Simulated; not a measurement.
# ZnO: geometry relaxation (part 1 of 2)

ZnO (4 atoms in the cell), computed with DFT PBEsol, scalar-relativistic, plane waves, PAW, no spin polarisation.

The structure derives from an entry of the Crystallography Open Database. It belongs to a series of runs on one base structure; here: relaxed at 22 GPa.

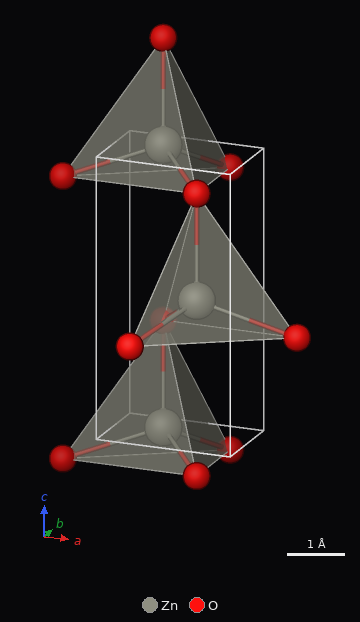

**Figure 1.** The input geometry (polyhedral view of the cell of the calculation, seen slightly off an axis; polyhedra are completed across the faces of the cell). An atom can appear more than once, as a periodic image.

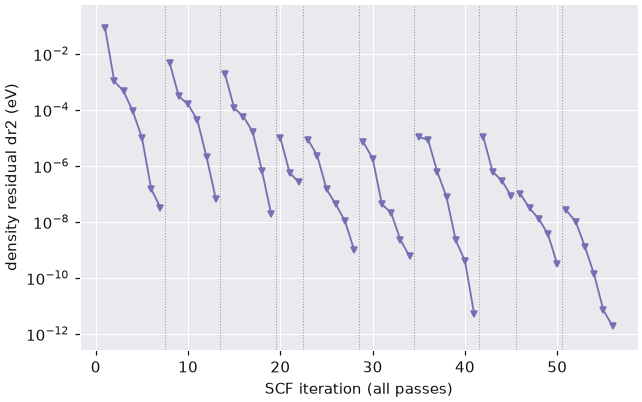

**Figure 2.** Convergence of the self-consistent field: density residual dr2 against the SCF iteration. The dotted lines part the SCF passes of the relaxation: geometry steps, rejected trials and re-solves on a re-selected basis. The 10 passes take 3 to 7 iterations each, 56 in all.

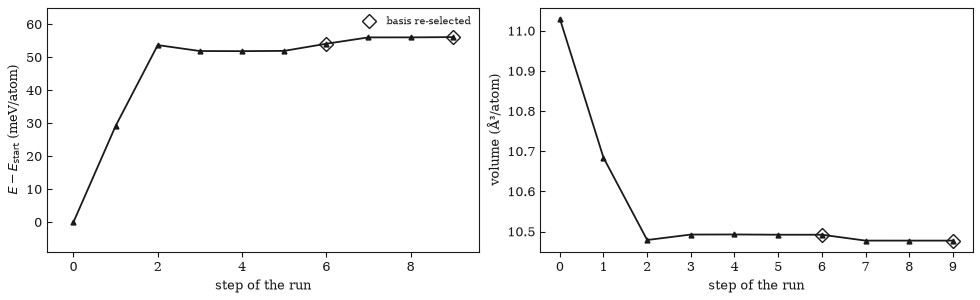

**Figure 3.** Progress of the relaxation, step by step (the first geometry is step 0 here and step 1 in the log).

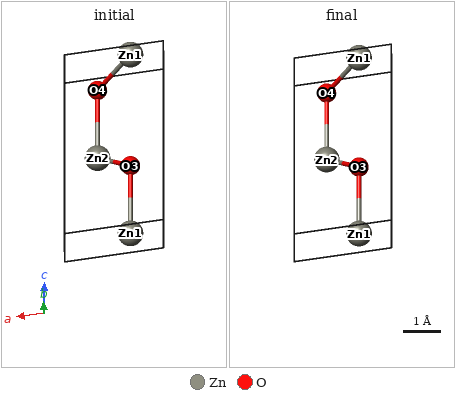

**Figure 4.** Before (left) and after (right) the relaxation, at one scale (ball-and-stick view of the cell of the calculation, seen at an oblique angle). No atom moves by more than 0.005 Å relative to the cell. The volume changes by −5.0 %, with a = b 3.160 → 3.106 Å (−1.7 %), c 5.102 → 5.018 Å (−1.6 %). Among the contacts that change: Zn1–O3 1.933 → 1.899 Å, Zn1–O4 1.926 → 1.894 Å. The space group stays P6_3mc (No. 186). The energy rises by 56.0 meV per atom in 7 geometry steps. With the target pressure of 22 GPa, the enthalpy E + pV changes by −19.9 meV per atom. Largest force component: 0.00024 eV/Å at the start, under 0.0001 eV/Å at the end. Pressure: 10.99 GPa at the start and 21.99 GPa at the end. 1 further SCF at an unchanged geometry re-selected the plane-wave basis for the new cell. The energy change given includes the shifts at the re-selections in mid-walk, which come without any move. A last SCF at the same geometry on a re-selected plane-wave basis shifts the energy by +0.1 meV per atom. (Atoms are counted from 1 in the order of the input.)

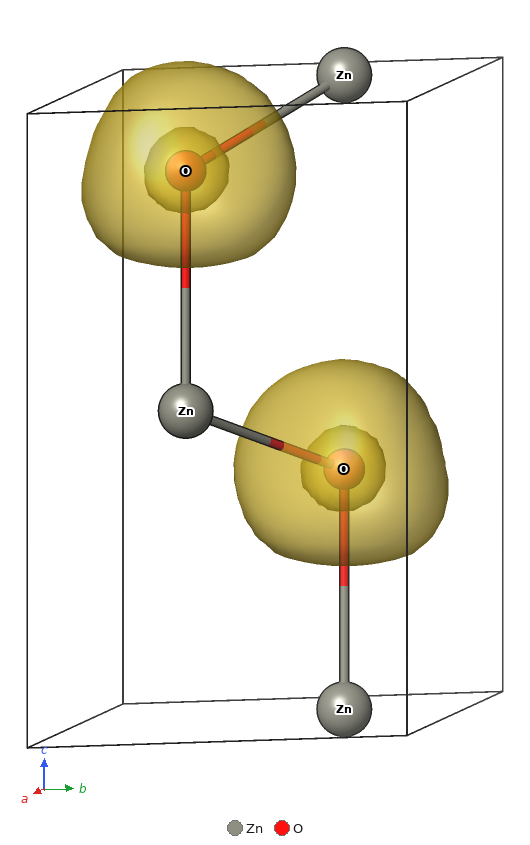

**Figure 5.** Isosurface of the ELF at 0.65 (yellow), seen slightly off an axis. Core shells and regions of very low density are left out. Sticks mark near contacts. The outline is the cell set on symmetry axes. Profiles from the grid: Zn–O (1.89 Å): the ELF is about 0.25 at the midpoint. The fields are those of the smooth PAW valence density.

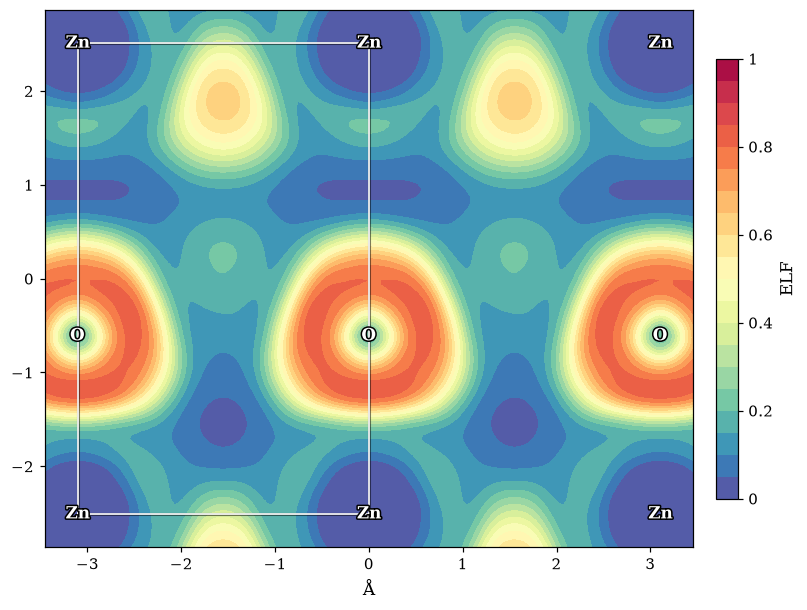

**Figure 6.** Electron localisation function on the (100) plane of the conventional cell. Atoms in the plane: Zn and O. Zn–O (1.90 Å): the ELF is about 0.25 at the midpoint.

The input that produced these results follows, with the program's output.

**Input file**
```yaml
crystal:
  lattice:
    - [3.160133657, 0.0, 0.0]
    - [-1.5800668285, 2.7367560263, 0.0]
    - [0.0, 0.0, 5.1016927662]
  atoms:
    - { symbol: Zn, position: [0.3333333333, 0.6666666667, 0.0016424032] }
    - { symbol: Zn, position: [0.6666666667, 0.3333333333, 0.5016424032] }
    - { symbol: O, position: [0.3333333333, 0.6666666667, 0.3804575968] }
    - { symbol: O, position: [0.6666666667, 0.3333333333, 0.8804575968] }
basis:
  ecutwfc: 420
kpoints:
  mp_grid: { grid: [12, 12, 6] }
hamiltonian:
  xc: pbesol
scf:
  occupations: { method: fixed }
output:
  forces: true
  stress: true
  eigenvalues: true
  write_density: true
  write_potential: true
  elf: true
  volumetric_format: npy
relax:
  adjacent_minimum: "off"
  f_tol: 0.001
  max_steps: 60
  cell: { stress_tol: 0.02, p_target: 22.0 }
```

Command:
```bash
dft run input.yaml --threads 1 --pin off --max-ram 3072MiB --backend cpu --events-out ev --progress --plain --runs-dir out
```

**What the program printed**
```
Engine: dft, x86_64-unknown-linux-gnu
Pseudopotentials: kind: paw
Pseudopotential: Zn, paw, valence charge 12, recommended cutoff 420 eV (normal), Zn.paw
Pseudopotential: O, paw, valence charge 6, recommended cutoff 420 eV (normal), O.paw
Functional definition: PBEsol
  exchange = pbesol_x
  correlation = pbesol_c
Crystal: 4 atoms, lattice volume = 44.122 Å³
Basis set: ecut = 420 eV, 845 PW (Γ), exchange–correlation on 48×48×72 points (8 copies of the dense FFT grid, shifted against one another)
Bands: 22, of which v1, the nominal top of the filled ones, is band 18 counted from 1 (17 counted from 0)
Symmetry: 12 space group operations
Space group: P63mc (ITA 186), of the structure as read, at distance tolerance 3.5e-5 Å
k-points: 76 of 864 (time reversal used)
Non-local potential: Zn, projectors of the file, l = 0: 2, l = 1: 2, l = 2: 3, l = 3: 1
Non-local potential: O, projectors of the file, l = 0: 2, l = 1: 2, l = 2: 1
PAW form: soft (Blöchl's): semilocal exchange-correlation on the pseudo side does not see the compensation charge
PAW frozen core: Zn, regenerated for the run's functional, and the local potential with it (the file was generated under x = pbe(κ = 0.804, μ = 0.2195149727645171), c = pbe(β = 0.06672455060314922))
PAW frozen core: O, regenerated for the run's functional, and the local potential with it (the file was generated under x = pbe(κ = 0.804, μ = 0.2195149727645171), c = pbe(β = 0.06672455060314922))
PAW one-centre angular grid: Zn, 590 points (default); XC on 64 Gauss nodes
PAW one-centre angular grid: O, 110 points (default); XC on 64 Gauss nodes
Initial density: superposition of atomic densities (neutral atoms: chi_scale 0, normalization atom), corrected by the library's trained network
Initial wavefunctions: pseudopotential atomic-orbital guess
Functional: x = pbesol(κ = 0.804, μ = 0.12345679012345678), c = pbesol(β = 0.046)
SCF iter   1: F=—  HF=-7684.184444 eV  |F-HF|=—  |Δ(HF+E_count)|=         —  Δρ=1.57e-2  dr2=8.52e-2  ethr=1.77e-3  ⟨swp⟩=5.2  Hψ=6852  notcnv=0  defer=141
preconditioner: auto → Resta (q_TF=auto, 2.637 Å⁻¹)  ε∞=7.6  [insulator: Δε(μ)=0.660 eV  Ē_g=13.080 eV  n_scr=22 (ndim 8)  ℏωp=33.5 eV  f_vac=0.026  ε∞_Penn≈7.6]
SCF iter   2: F=—  HF=-7684.161528 eV  |F-HF|=—  |Δ(HF+E_count)|=   2.29e-2  Δρ=1.96e-3  dr2=1.06e-3  ethr=2.37e-4  ⟨swp⟩=3.0  Hψ=3792  notcnv=0  defer=145
SCF iter   3: F=—  HF=-7684.161504 eV  |F-HF|=—  |Δ(HF+E_count)|=   2.40e-5  Δρ=1.23e-3  dr2=4.74e-4  ethr=2.95e-6  ⟨swp⟩=1.5  Hψ=1732  notcnv=0  defer=148
SCF iter   4: F=—  HF=-7684.161544 eV  |F-HF|=—  |Δ(HF+E_count)|=   4.02e-5  Δρ=6.26e-4  dr2=9.08e-5  ethr=1.32e-6  ⟨swp⟩=2.0  Hψ=2968  notcnv=0  defer=148
SCF iter   5: F=—  HF=-7684.161499 eV  |F-HF|=—  |Δ(HF+E_count)|=   4.53e-5  Δρ=1.66e-4  dr2=1.02e-5  ethr=2.52e-7  ⟨swp⟩=2.0  Hψ=2929  notcnv=0  defer=20
SCF iter   6: F=—  HF=-7684.161499 eV  |F-HF|=—  |Δ(HF+E_count)|=   1.12e-7  Δρ=2.03e-5  dr2=1.53e-7  ethr=2.84e-8  ⟨swp⟩=2.0  Hψ=2809  notcnv=0  defer=48
SCF iter   7: F=-7684.161499 eV  HF=-7684.161499 eV  |F-HF|=3.49e-8  |Δ(HF+E_count)|=   2.86e-7  Δρ=9.00e-6  dr2=3.24e-8  ethr=2.78e-10  ⟨swp⟩=9.6  Hψ=12455  notcnv=0
SCF 1 converged in 7 iterations: F = -7684.161499 eV  dr2 = 3.24e-8
  greatest PAW one-centre occupation: 0.987 electrons in one spin orbital (limit 2), on the Zn atom at site 1 (counted from 0), in its partial waves of l = 2
relax step   1: F+E_penalty+E_count = -7684.16149943 eV  Δ(F+E_penalty+E_count) = +0.000e0 eV  max|allowed force component| = 2.438e-4 eV/Å  Δτ_max = 0.0000 Å  P = +10.989 GPa  Ω = 44.122 Å³  (7 SCF iters, dr2 threshold 1.00e-7 eV, accepted)
Crystal: 4 atoms, lattice volume = 42.736 Å³
Basis set: ecut = 420 eV, 833 PW (Γ), exchange–correlation on 48×48×72 points (8 copies of the dense FFT grid, shifted against one another)
Initial density: handed on by an earlier stage of this run
Initial wavefunctions: those handed on with the density
iter 1 solved again at ethr=1.29e-5 eV; its pass at ethr=3.10e-3 eV (dr2=4.65e-3 eV) is discarded
SCF iter   1: F=—  HF=-7684.046159 eV  |F-HF|=—  |Δ(HF+E_count)|=         —  Δρ=3.68e-3  dr2=4.77e-3  ethr=1.29e-5  ⟨swp⟩=2.0  Hψ=8060  notcnv=0  defer=150
preconditioner: auto → Resta (q_TF=auto, 2.651 Å⁻¹)  ε∞=7.5  [insulator: Δε(μ)=0.874 eV  Ē_g=13.388 eV  n_scr=22 (ndim 8)  ℏωp=34.1 eV  f_vac=0.017  ε∞_Penn≈7.5]
SCF iter   2: F=—  HF=-7684.044874 eV  |F-HF|=—  |Δ(HF+E_count)|=   1.28e-3  Δρ=9.80e-4  dr2=3.05e-4  ethr=1.29e-5  ⟨swp⟩=2.0  Hψ=3079  notcnv=0  defer=152
SCF iter   3: F=—  HF=-7684.044877 eV  |F-HF|=—  |Δ(HF+E_count)|=   2.85e-6  Δρ=5.78e-4  dr2=1.58e-4  ethr=8.46e-7  ⟨swp⟩=2.6  Hψ=3016  notcnv=0  defer=104
SCF iter   4: F=—  HF=-7684.044901 eV  |F-HF|=—  |Δ(HF+E_count)|=   2.45e-5  Δρ=4.06e-4  dr2=4.38e-5  ethr=4.39e-7  ⟨swp⟩=2.0  Hψ=2733  notcnv=0  defer=46
SCF iter   5: F=—  HF=-7684.044900 eV  |F-HF|=—  |Δ(HF+E_count)|=   1.40e-6  Δρ=8.87e-5  dr2=2.08e-6  ethr=1.22e-7  ⟨swp⟩=2.0  Hψ=2884  notcnv=0  defer=152
SCF iter   6: F=-7684.044902 eV  HF=-7684.044902 eV  |F-HF|=1.07e-7  |Δ(HF+E_count)|=   2.11e-6  Δρ=1.44e-5  dr2=6.76e-8  ethr=1.11e-9  ⟨swp⟩=10.3  Hψ=13365  notcnv=0
SCF 2 converged in 6 iterations: F = -7684.044902 eV  dr2 = 6.76e-8
  greatest PAW one-centre occupation: 0.987 electrons in one spin orbital (limit 2), on the Zn atom at site 0 (counted from 0), in its partial waves of l = 2
relax step   2: F+E_penalty+E_count = -7684.04490191 eV  Δ(F+E_penalty+E_count) = +1.166e-1 eV  max|allowed force component| = 3.712e-3 eV/Å  Δτ_max = 0.0007 Å  P = +17.769 GPa  Ω = 42.736 Å³  energy of the carried Pulay correction = +7.029e-3 eV  (6 SCF iters, dr2 threshold 4.00e-7 eV, accepted)
Crystal: 4 atoms, lattice volume = 41.916 Å³
iter 1 solved again at ethr=5.09e-6 eV; its pass at ethr=3.10e-3 eV (dr2=1.83e-3 eV) is discarded
SCF iter   1: F=—  HF=-7683.947248 eV  |F-HF|=—  |Δ(HF+E_count)|=         —  Δρ=2.35e-3  dr2=1.92e-3  ethr=5.09e-6  ⟨swp⟩=1.3  Hψ=7820  notcnv=0  defer=129
preconditioner: auto → Resta (q_TF=auto, 2.660 Å⁻¹)  ε∞=7.5  [insulator: Δε(μ)=0.886 eV  Ē_g=13.524 eV  n_scr=22 (ndim 8)  ℏωp=34.4 eV  f_vac=0.016  ε∞_Penn≈7.5]
SCF iter   2: F=—  HF=-7683.946731 eV  |F-HF|=—  |Δ(HF+E_count)|=   5.17e-4  Δρ=6.01e-4  dr2=1.15e-4  ethr=5.09e-6  ⟨swp⟩=2.0  Hψ=3105  notcnv=0  defer=152
SCF iter   3: F=—  HF=-7683.946742 eV  |F-HF|=—  |Δ(HF+E_count)|=   1.11e-5  Δρ=3.55e-4  dr2=5.84e-5  ethr=3.20e-7  ⟨swp⟩=3.0  Hψ=3258  notcnv=0  defer=7
SCF iter   4: F=—  HF=-7683.946752 eV  |F-HF|=—  |Δ(HF+E_count)|=   1.03e-5  Δρ=2.51e-4  dr2=1.64e-5  ethr=1.62e-7  ⟨swp⟩=2.0  Hψ=2754  notcnv=0  defer=1
SCF iter   5: F=—  HF=-7683.946751 eV  |F-HF|=—  |Δ(HF+E_count)|=   5.53e-7  Δρ=5.17e-5  dr2=6.82e-7  ethr=4.55e-8  ⟨swp⟩=2.0  Hψ=2884  notcnv=0  defer=56
SCF iter   6: F=-7683.946752 eV  HF=-7683.946752 eV  |F-HF|=3.27e-8  |Δ(HF+E_count)|=   7.77e-7  Δρ=7.77e-6  dr2=1.92e-8  ethr=1.11e-9  ⟨swp⟩=10.2  Hψ=12750  notcnv=0
SCF 3 converged in 6 iterations: F = -7683.946752 eV  dr2 = 1.92e-8
relax step   3: F+E_penalty+E_count = -7683.94675217 eV  Δ(F+E_penalty+E_count) = +9.815e-2 eV  max|allowed force component| = 2.134e-3 eV/Å  Δτ_max = 0.0002 Å  P = +22.304 GPa  Ω = 41.916 Å³  energy of the carried Pulay correction = +1.130e-2 eV  (6 SCF iters, dr2 threshold 4.00e-7 eV, accepted)
Crystal: 4 atoms, lattice volume = 41.970 Å³
iter 1 solved again at ethr=2.76e-8 eV; its pass at ethr=3.10e-3 eV (dr2=9.95e-6 eV) is discarded
SCF iter   1: F=—  HF=-7683.953959 eV  |F-HF|=—  |Δ(HF+E_count)|=         —  Δρ=1.75e-4  dr2=9.84e-6  ethr=2.76e-8  ⟨swp⟩=2.0  Hψ=7599  notcnv=0
preconditioner: auto → Resta (q_TF=auto, 2.659 Å⁻¹)  ε∞=7.5  [insulator: Δε(μ)=0.861 eV  Ē_g=13.500 eV  n_scr=22 (ndim 8)  ℏωp=34.4 eV  f_vac=0.018  ε∞_Penn≈7.5]
SCF iter   2: F=—  HF=-7683.953964 eV  |F-HF|=—  |Δ(HF+E_count)|=   4.29e-6  Δρ=4.98e-5  dr2=5.83e-7  ethr=2.73e-8  ⟨swp⟩=2.0  Hψ=2988  notcnv=0
SCF iter   3: F=-7683.953964 eV  HF=-7683.953964 eV  |F-HF|=2.38e-8  |Δ(HF+E_count)|=   1.84e-8  Δρ=2.68e-5  dr2=2.60e-7  ethr=9.86e-10  ⟨swp⟩=9.8  Hψ=12717  notcnv=0
SCF 4 converged in 3 iterations: F = -7683.953964 eV  dr2 = 2.60e-7
relax step   4: F+E_penalty+E_count = -7683.95396370 eV  Δ(F+E_penalty+E_count) = -7.212e-3 eV  max|allowed force component| = 4.691e-3 eV/Å  Δτ_max = 0.0002 Å  P = +21.991 GPa  Ω = 41.970 Å³  energy of the carried Pulay correction = +1.101e-2 eV  (3 SCF iters, dr2 threshold 3.55e-7 eV, accepted)
Crystal: 4 atoms, lattice volume = 41.971 Å³
iter 1 solved again at ethr=2.46e-8 eV; its pass at ethr=3.10e-3 eV (dr2=8.87e-6 eV) is discarded
SCF iter   1: F=—  HF=-7683.954101 eV  |F-HF|=—  |Δ(HF+E_count)|=         —  Δρ=2.27e-4  dr2=8.63e-6  ethr=2.46e-8  ⟨swp⟩=2.3  Hψ=7815  notcnv=0  defer=93
preconditioner: auto → Resta (q_TF=auto, 2.659 Å⁻¹)  ε∞=7.5  [insulator: Δε(μ)=0.861 eV  Ē_g=13.501 eV  n_scr=22 (ndim 8)  ℏωp=34.4 eV  f_vac=0.018  ε∞_Penn≈7.5]
SCF iter   2: F=—  HF=-7683.954107 eV  |F-HF|=—  |Δ(HF+E_count)|=   6.13e-6  Δρ=1.15e-4  dr2=2.32e-6  ethr=2.40e-8  ⟨swp⟩=2.3  Hψ=2789  notcnv=0
SCF iter   3: F=—  HF=-7683.954106 eV  |F-HF|=—  |Δ(HF+E_count)|=   1.67e-6  Δρ=2.13e-5  dr2=1.46e-7  ethr=6.44e-9  ⟨swp⟩=2.0  Hψ=2811  notcnv=0
SCF iter   4: F=—  HF=-7683.954106 eV  |F-HF|=—  |Δ(HF+E_count)|=   4.65e-8  Δρ=1.16e-5  dr2=4.29e-8  ethr=4.07e-10  ⟨swp⟩=2.0  Hψ=2886  notcnv=0
SCF iter   5: F=—  HF=-7683.954106 eV  |F-HF|=—  |Δ(HF+E_count)|=   4.03e-9  Δρ=5.92e-6  dr2=1.07e-8  ethr=1.19e-10  ⟨swp⟩=2.2  Hψ=2791  notcnv=0
SCF iter   6: F=-7683.954106 eV  HF=-7683.954106 eV  |F-HF|=5.06e-10  |Δ(HF+E_count)|=  5.55e-11  Δρ=1.53e-6  dr2=9.79e-10  ethr=3.82e-12  ⟨swp⟩=6.0  Hψ=11136  notcnv=0
SCF 5 converged in 6 iterations: F = -7683.954106 eV  dr2 = 9.79e-10
relax step   5: F+E_penalty+E_count = -7683.95410564 eV  Δ(F+E_penalty+E_count) = -1.419e-4 eV  max|allowed force component| = 3.128e-3 eV/Å  Δτ_max = 0.0009 Å  P = +21.985 GPa  Ω = 41.971 Å³  energy of the carried Pulay correction = +1.100e-2 eV  (6 SCF iters, dr2 threshold 1.38e-9 eV, accepted)
Crystal: 4 atoms, lattice volume = 41.969 Å³
iter 1 solved again at ethr=2.01e-8 eV; its pass at ethr=3.10e-3 eV (dr2=7.24e-6 eV) is discarded
```

The PBEsol cell relaxation behind this (4 atoms in its input) took 1.7 min of wall time on one thread of Intel Xeon Platinum 8259CL (Skylake/Cascade Lake), with a peak memory of 0.45 GiB. The host was shared, so the time is rough. The program was a development build.
